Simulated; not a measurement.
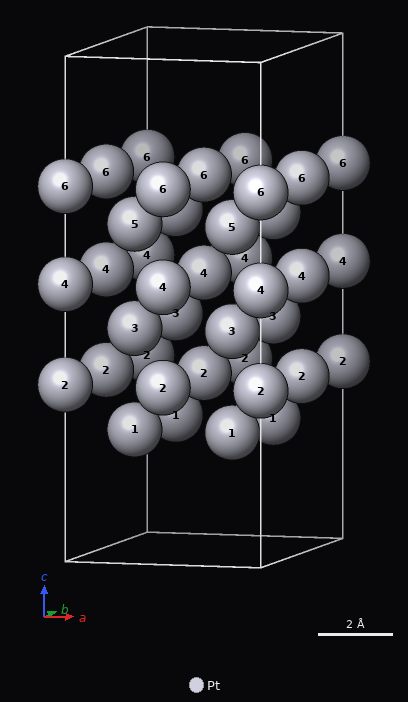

Figure 1. The structure as given in the input (spheres-only view of the 2 × 2 repeat of the cell, with the vacuum cut short, seen slightly off an axis; atoms are numbered from 1 in the order of the input). An atom can appear more than once, as a periodic image.

**Pt: single-point calculation**

The run: single-point calculation of Pt (slab, 6 atoms in the cell). Method and program: DFT, PBEsol, plane waves, PAW, no spin polarisation.

The structure derives from an entry of the Crystallography Open Database. Figures and captions count atoms from 1; the log counts them from 0 in places.

## The input
```yaml
crystal:
  lattice:
    - [2.7704872837, 0.0, 0.0]
    - [0.0, 3.9180606911, 0.0]
    - [0.0, 0.0, 23.9262182094]
  atoms:
    - { symbol: Pt, position: [0.5, 0.5, 0.355258818] }
    - { symbol: Pt, position: [0.0, 0.0, 0.4131552908] }
    - { symbol: Pt, position: [0.5, 0.5, 0.4710517636] }
    - { symbol: Pt, position: [0.0, 0.0, 0.5277978325] }
    - { symbol: Pt, position: [0.5, 0.5, 0.5900783297] }
    - { symbol: Pt, position: [0.0, 0.0, 0.6396588388] }
basis:
  ecutwfc: 420
kpoints:
  mp_grid: { grid: [10, 7, 1] }
hamiltonian:
  xc: pbesol
scf:
  occupations: { method: gaussian, width: 0.1 }
  n_extra_bands: 8
output:
  forces: true
  eigenvalues: true
efield:
  axis: 3
  dipole_correction: true
  ramp_width: 0.04
```

Hardware: 2 threads of Intel Xeon @ 2.70GHz, 189 GiB of memory available, shared host.

Command:
```bash
dft run input.yaml --threads 2 --pin off --max-ram 5120MiB --backend cpu --events-out ev --progress --plain --runs-dir out
```

## Log
```
scf.n_extra_bands = 8 over 54 filled bands (N_el = 108.0): the run solves 62 bands
Engine: dft, x86_64-unknown-linux-gnu
Pseudopotentials: kind: paw
Pseudopotential: Pt, paw, valence charge 18, recommended cutoff 420 eV (normal), Pt.paw
Functional definition: PBEsol
  exchange = pbesol_x
  correlation = pbesol_c
Crystal: 6 atoms, lattice volume = 259.718 Å³
Basis set: ecut = 420 eV, 5095 PW (Γ), exchange–correlation on 40×54×320 points (8 copies of the dense FFT grid, shifted against one another)
Bands: 62, of which v1, the nominal top of the filled ones, is band 54 counted from 1 (53 counted from 0)
Symmetry: 4 space group operations
Space group: Pmm2 (ITA 25), of the structure as read, at distance tolerance 6.4e-5 Å
k-points: 24 of 70
Non-local potential: Pt, projectors of the file, l = 0: 3, l = 1: 2, l = 2: 2, l = 3: 1
PAW form: soft (Blöchl's): semilocal exchange-correlation on the pseudo side does not see the compensation charge
PAW frozen core: Pt, regenerated for the run's functional, and the local potential with it (the file was generated under x = pbe(κ = 0.804, μ = 0.2195149727645171), c = pbe(β = 0.06672455060314922))
PAW one-centre angular grid: Pt, 590 points (default); XC on 64 Gauss nodes
Initial density: superposition of atomic densities (neutral atoms: chi_scale 0, normalization atom), corrected by the library's trained network
Initial wavefunctions: pseudopotential atomic-orbital guess
Functional: x = pbesol(κ = 0.804, μ = 0.12345679012345678), c = pbesol(β = 0.046)
SCF iter   1: F=—  HF=-74299.743482 eV  |F-HF|=—  |Δ(HF+E_count)|=         —  Δρ=1.27e-2  dr2=3.16e0  ethr=1.77e-3  p=-0.004 e·Å  D=-2.48e-3 V/Å  ΔV_dip=0.06 eV  dr2_dipole=4.72e-1  V_vac-E_F(+/−)=5.12/5.06 eV  ⟨swp⟩=8.0  Hψ=6340  notcnv=0  defer=2
efield: sawtooth ramp at fractional position 0.9775 (placed from the atoms, in the widest stretch of the axis that holds none; the zero of the levels goes with the place), width 0.0400; the density the first Hamiltonian is built on has a dipole p = -0.004 e·Å; the dipole correction subtracts the counter field D = -2.48e-3 V/Å, which shifts the + side's vacuum level by +0.06 eV against the − side's; the planar-averaged density in the ramp window peaks in size at 1.7e-6 e/Å³
preconditioner: auto → LDOS  [metal: Δε(μ)=0.006 eV  Ē_g=5.972 eV  σ=0.100 eV  W_gap=0.03  n_scr=52 (ndim 8)  ℏωp=17.8 eV  f_vac=0.590  D(μ)=12.50/eV (n_scr^D=118)  β→1.0]
SCF iter   2: F=—  HF=-74299.665668 eV  |F-HF|=—  |Δ(HF+E_count)|=   7.78e-2  Δρ=6.86e-3  dr2=2.13e-1  ethr=1.77e-3  p=0.005 e·Å  D=3.74e-3 V/Å  ΔV_dip=-0.09 eV  dr2_dipole=2.33e-3  V_vac-E_F(+/−)=5.43/5.52 eV  ⟨swp⟩=2.1  Hψ=1854  notcnv=0  defer=41
SCF iter   3: F=—  HF=-74299.659748 eV  |F-HF|=—  |Δ(HF+E_count)|=   5.92e-3  Δρ=3.75e-3  dr2=1.05e-1  ethr=1.97e-4  p=0.004 e·Å  D=2.85e-3 V/Å  ΔV_dip=-0.07 eV  dr2_dipole=4.85e-6  V_vac-E_F(+/−)=5.38/5.44 eV  ⟨swp⟩=2.2  Hψ=2148  notcnv=0  defer=41
SCF iter   4: F=—  HF=-74299.652521 eV  |F-HF|=—  |Δ(HF+E_count)|=   7.23e-3  Δρ=1.23e-3  dr2=1.64e-2  ethr=9.69e-5  p=0.005 e·Å  D=3.70e-3 V/Å  ΔV_dip=-0.09 eV  dr2_dipole=1.62e-3  V_vac-E_F(+/−)=5.45/5.53 eV  ⟨swp⟩=1.8  Hψ=1579  notcnv=0  defer=41
SCF iter   5: F=—  HF=-74299.652859 eV  |F-HF|=—  |Δ(HF+E_count)|=   3.38e-4  Δρ=4.96e-4  dr2=3.01e-3  ethr=1.51e-5  p=0.005 e·Å  D=3.43e-3 V/Å  ΔV_dip=-0.08 eV  dr2_dipole=7.11e-4  V_vac-E_F(+/−)=5.45/5.53 eV  ⟨swp⟩=1.5  Hψ=1626  notcnv=0  defer=41
SCF iter   6: F=—  HF=-74299.652863 eV  |F-HF|=—  |Δ(HF+E_count)|=   4.18e-6  Δρ=1.71e-4  dr2=1.85e-4  ethr=2.79e-6  p=0.005 e·Å  D=3.32e-3 V/Å  ΔV_dip=-0.08 eV  dr2_dipole=1.33e-6  V_vac-E_F(+/−)=5.45/5.53 eV  ⟨swp⟩=1.7  Hψ=1691  notcnv=0  defer=41
SCF iter   7: F=—  HF=-74299.652897 eV  |F-HF|=—  |Δ(HF+E_count)|=   3.40e-5  Δρ=8.78e-5  dr2=5.70e-5  ethr=1.71e-7  p=0.005 e·Å  D=3.29e-3 V/Å  ΔV_dip=-0.08 eV  dr2_dipole=7.13e-6  V_vac-E_F(+/−)=5.45/5.53 eV  ⟨swp⟩=2.0  Hψ=1956  notcnv=0  defer=41
SCF iter   8: F=—  HF=-74299.652406 eV  |F-HF|=—  |Δ(HF+E_count)|=   4.91e-4  Δρ=4.64e-5  dr2=1.56e-5  ethr=5.28e-8  p=0.005 e·Å  D=3.30e-3 V/Å  ΔV_dip=-0.08 eV  dr2_dipole=3.00e-7  V_vac-E_F(+/−)=5.45/5.53 eV  ⟨swp⟩=1.3  Hψ=1597  notcnv=0  defer=39
SCF iter   9: F=—  HF=-74299.652408 eV  |F-HF|=—  |Δ(HF+E_count)|=   1.79e-6  Δρ=1.43e-5  dr2=9.67e-7  ethr=1.44e-8  p=0.005 e·Å  D=3.30e-3 V/Å  ΔV_dip=-0.08 eV  dr2_dipole=4.17e-9  V_vac-E_F(+/−)=5.45/5.53 eV  ⟨swp⟩=1.7  Hψ=1668  notcnv=0  defer=40
SCF iter  10: F=—  HF=-74299.652409 eV  |F-HF|=—  |Δ(HF+E_count)|=   4.82e-7  Δρ=5.33e-6  dr2=2.29e-7  ethr=8.96e-10  p=0.005 e·Å  D=3.30e-3 V/Å  ΔV_dip=-0.08 eV  dr2_dipole=8.48e-9  V_vac-E_F(+/−)=5.45/5.53 eV  ⟨swp⟩=2.1  Hψ=2268  notcnv=0  defer=40
SCF iter  11: F=-74299.652409 eV  HF=-74299.652409 eV  |F-HF|=8.72e-9  |Δ(HF+E_count)|=   7.98e-8  Δρ=3.13e-6  dr2=5.49e-8  ethr=9.26e-11  p=0.005 e·Å  D=3.30e-3 V/Å  ΔV_dip=-0.08 eV  dr2_dipole=2.97e-11  V_vac-E_F(+/−)=5.45/5.53 eV  ⟨swp⟩=12.7  Hψ=6433  notcnv=0
SCF 1 converged in 11 iterations: F = -74299.652409 eV  dr2 = 5.49e-8
  greatest PAW one-centre occupation: 1.000 electrons in one spin orbital (limit 2), on the Pt atom at site 4 (counted from 0), in its partial waves of l = 0
```

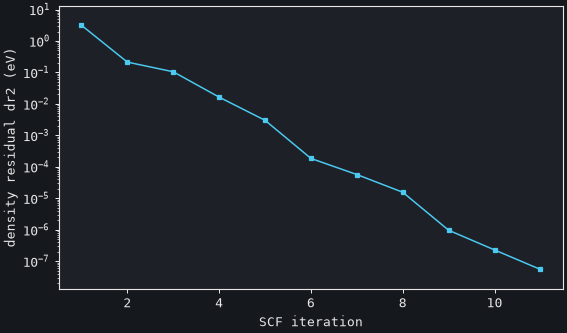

Figure 2. Convergence of the self-consistent field: density residual dr2 against the SCF iteration. The residual falls at every step.

```
SCF converged after 11 iterations
Free energy (F): -74299.652409 eV
Harris-Foulkes:  -74299.652409 eV  (|F-HF|=8.72e-9)
Internal energy: -74299.583848 eV  (E = F + TS)
E sigma→0 (E₀):  -74299.618129 eV
Entropy (-TS):   -0.068561 eV (-11.427 meV/atom)
Fermi energy:    4.470880 eV
Dipole field:    D = 0.003307 V/Å  (p = 0.004746 e·Å, saw-weighted, corrected)
Work function:   Φ+ = 5.4538 eV   Φ− = 5.5330 eV
Levels:          The Fermi level and band energies are counted from a zero that moves with the ramp; work functions are not
--- Per-component energies (eV) ---
  E_band       = -2779.084019
  E_kinetic    = 3822.078052
  E_local      = -176182.308705  (includes V_loc(G=0)·N_el)
  E_nonlocal   = 1220.634378
  E_hartree    = 85957.577360
  E_xc         = -1556.572318
  E_vxc        = -1807.059318  (∫ρ·V_xc dr)
  E_paw        = -55898.902101  (= ΣΔE_a)
  E_vpaw       = -1747.593607  (= ΣTr[D̂ρ^β])
  E_aug_tail   = 0.001124  (compensation charges beyond the density's cutoff)
  E_efield     = 0.000008  (sawtooth field / dipole correction)
  E_vefield    = -0.017426  (∫n·V_field dr)
  E_ewald      = 68336.186466
  E_core_change = 1.721887  (= ΣΔE_core)
  E_smearing   = -0.068561  (= −TS)
  E_closure    = 0.000000  (closes the sum)
  Σ components = -74299.652409   (vs F -74299.652409, Δ=0.00e0)
--- Forces (eV/Å), atoms counted from 1 ---
  atom   1  Pt     0.00000000     0.00000000     0.82908100
  atom   2  Pt    -0.00000000     0.00000000    -0.97916851
  atom   3  Pt     0.00000000     0.00000000     0.14068205
  atom   4  Pt     0.00000000     0.00000000     0.00425510
  atom   5  Pt     0.00000000     0.00000000     0.00466102
  atom   6  Pt     0.00000000     0.00000000     0.00048579
  max |Σ_I F_I| component: 3.55e-6 eV/Å
--- Band table (eV; the first three rows and the last of 24) ---
  k-point 0: bands = ["-94.0755", "-94.0329", "-94.0174", "-94.0008", "-93.4053", "-93.1347", "-48.4287", "-48.3312", "-48.3279", "-48.2138", "-48.1991", "-48.1880", "-48.1346", "-48.0969", "-48.0915", "-48.0628", "-48.0440", "-48.0334", "-47.6059", "-47.5925", "-47.4213", "-47.3612", "-47.3086", "-47.1655", "-5.1756", "-3.6016", "-2.2601", "-1.8046", "-1.6681", "-1.5655", "-0.7725", "-0.1204", "-0.0318", "0.1844", "0.5227", "0.7639", "0.8815", "0.8966", "1.2541", "1.2981", "1.4617", "1.5487", "2.0965", "2.2903", "2.4436", "2.4790", "2.8025", "2.9133", "3.0545", "3.2620", "3.7613", "3.8305", "4.0880", "4.1883", "4.3970", "4.6513", "4.9833", "5.2997", "7.6326", "7.7340", "9.5543", "9.8646"]
  k-point 1: bands = ["-94.0745", "-94.0329", "-94.0176", "-94.0014", "-93.4054", "-93.1348", "-48.4185", "-48.3803", "-48.2806", "-48.2511", "-48.1921", "-48.1444", "-48.1315", "-48.1175", "-48.0933", "-48.0540", "-48.0501", "-48.0388", "-47.6077", "-47.5957", "-47.4183", "-47.3618", "-47.3098", "-47.1643", "-4.9206", "-3.4598", "-2.1667", "-2.0017", "-1.6000", "-1.5070", "-0.9956", "-0.1259", "0.1769", "0.4270", "0.5231", "0.7284", "0.9681", "1.1553", "1.2546", "1.2817", "1.4869", "1.6757", "1.7406", "2.1766", "2.2201", "2.7889", "2.7945", "2.8951", "3.1259", "3.2934", "3.6217", "3.9327", "4.1353", "4.1398", "4.3295", "4.7374", "4.8386", "5.3176", "6.5243", "7.7053", "9.0761", "9.7411"]
  k-point 2: bands = ["-94.0723", "-94.0330", "-94.0179", "-94.0029", "-93.4057", "-93.1348", "-48.4288", "-48.3769", "-48.3111", "-48.2206", "-48.1728", "-48.1554", "-48.1235", "-48.0998", "-48.0946", "-48.0657", "-48.0533", "-48.0512", "-47.6120", "-47.6018", "-47.4120", "-47.3629", "-47.3123", "-47.1617", "-4.1993", "-3.1150", "-2.3159", "-2.0232", "-1.6194", "-1.3766", "-1.0782", "0.0653", "0.2399", "0.4513", "0.7328", "0.9137", "0.9929", "1.1559", "1.1928", "1.3283", "1.3726", "1.6336", "1.9639", "2.0896", "2.4168", "2.5860", "2.6320", "3.1868", "3.2376", "3.4054", "3.4997", "3.7747", "4.2108", "4.2582", "4.5033", "4.6036", "4.6917", "4.7687", "5.5412", "6.7461", "7.7165", "8.5733"]
  k-point 23: bands = ["-94.0588", "-94.0220", "-94.0067", "-93.9932", "-93.3945", "-93.1235", "-48.4807", "-48.4633", "-48.4021", "-48.3730", "-48.2932", "-48.2689", "-48.1831", "-48.1687", "-48.1419", "-48.1188", "-48.0695", "-48.0355", "-47.8157", "-47.5989", "-47.5913", "-47.4014", "-47.2938", "-47.1445", "-2.3774", "-2.2317", "-1.2626", "-1.2198", "-0.9443", "-0.7952", "-0.1715", "-0.0431", "0.0808", "0.2300", "0.6845", "0.7269", "0.7741", "0.7976", "1.0318", "1.2758", "1.7368", "1.8004", "2.2708", "2.4253", "2.9509", "3.1648", "3.5621", "3.5753", "4.3636", "4.4076", "4.5261", "4.5621", "4.7010", "4.7874", "5.7590", "5.7638", "8.2131", "8.2613", "10.1031", "10.1180", "10.4194", "10.4592"]
```

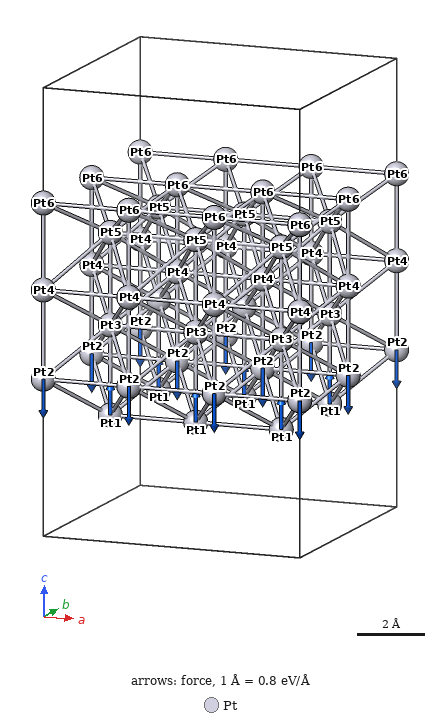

Figure 3. Forces on the atoms as blue arrows (ball-and-stick view of the 3 × 2 repeat of the cell, with the vacuum cut short, seen slightly off an axis; atoms are numbered from 1 in the order of the input); the smallest are left out. The largest act on Pt2 (0.98 eV/Å); Pt1 (0.83 eV/Å). The geometry is not a stationary point of this energy.

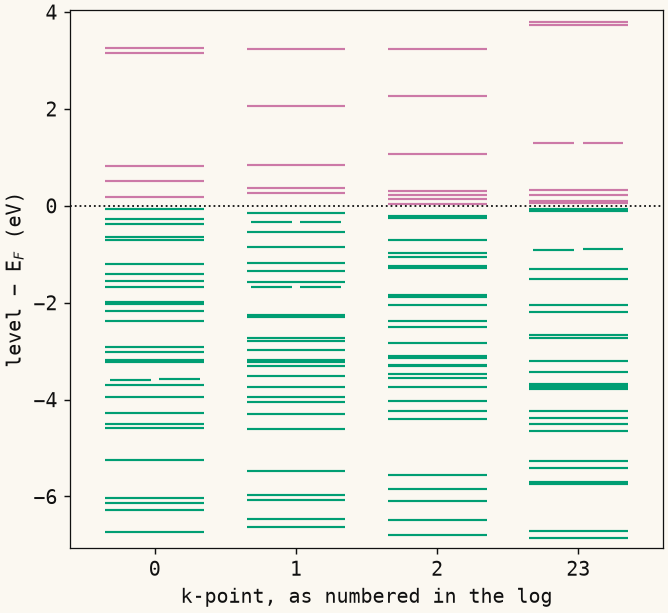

Figure 4. Kohn–Sham levels near the Fermi level (dotted) at the few k-points that the log prints; levels within 0.02 eV of each other stand side by side. The system is metallic on the full mesh.

## Summary

- outcome: converged
- electrons treated: 108
- free energy: −74299.6524 eV
- Fermi energy: 4.471 eV
- gap on the k-point mesh: none (metallic)
- largest force (length of the vector): 0.979 eV/Å
- wall time: 15 s (CPU time 30 s)
- peak memory: 0.62 GiB

## Notes

Settings chosen away from the usual ones: scf.n_extra_bands set to 8. Spin–orbit coupling is left out, which matters for Pt.
